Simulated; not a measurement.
# Formation energy of N_F in K₂TiF₆

N on an F site (N_F) in K₂TiF₆ (P3̄m1), in a supercell of 54 atoms. The energies are r²SCAN results of an electronic-structure code, at geometries from PBEsol. Formation energies are given with chemical potentials of the pure elements. For F that is the F-rich limit. Other conditions shift all charge states alike, by an amount that depends on the compounds of N too. The solid line is the lowest formation energy, dotted lines continue each charge state, and the slope is the charge.

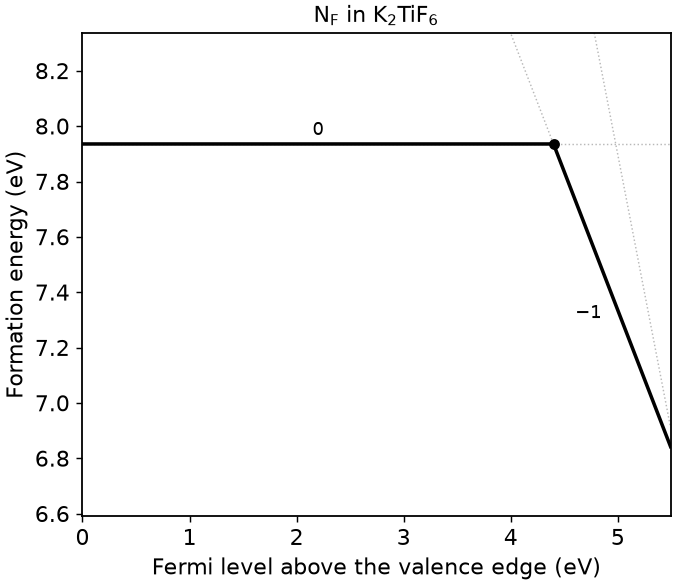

As the Fermi level rises through the gap, the lowest state goes 0 → −1. The transition level is ε(0/−1) = 4.40 eV above the valence edge. ε(−1/−2) lies less than 0.2 eV outside the gap, too little to rule it out inside.

Charge states from 0 to −2 were run. Charged states carry corrections for the periodic images and the potential's zero, of up to 1.20 eV. The gap is 5.49 eV in r²SCAN, as a rule still less than the measured one. N is taken from the pure element. If one of its compounds is more stable under these conditions, the defect costs more, by the same amount in every charge state.

Values given without a source come from calculations.

Wall times in the study that this comes from, which may hold more runs than are used here, all on 4 threads of Arm Neoverse V1, shared host:

| run | level | formula | atoms | charge | k-mesh | cutoff | wall time |
| --- | --- | --- | --- | --- | --- | --- | --- |
| SCF | r2SCAN | K12Ti6NF35 | 54 | -2 | 1×1×1 | 500 eV | 31 s |
| SCF | r2SCAN, spin-polarised | K12Ti6NF35 | 54 | -1 | 1×1×1 | 500 eV | 1.7 min |
| SCF | r2SCAN | K12Ti6NF35 | 54 | 0 | 1×1×1 | 500 eV | 32 s |
| SCF | r2SCAN, spin-polarised | K12Ti6NF35 | 54 | 0 | 1×1×1 | 500 eV | 99 s |
| SCF | r2SCAN, spin-polarised | K12Ti6NF35 | 54 | -2 | 1×1×1 | 500 eV | 6.1 min |
| SCF | r2SCAN | K2TiF6 | 27 | 0 | 1×1×2 | 500 eV | 9.1 s |
| SCF and bands | r2SCAN | K2TiF6 | 9 | 0 | 6×6×6 | 500 eV | 22 s |
| place-levels (post-processing) | r2SCAN | K12Ti6NF35 | 54 | 0 | – | – | 0.3 s |

Each time is that of one step. Some steps read the files of earlier runs, which need not all be listed here.
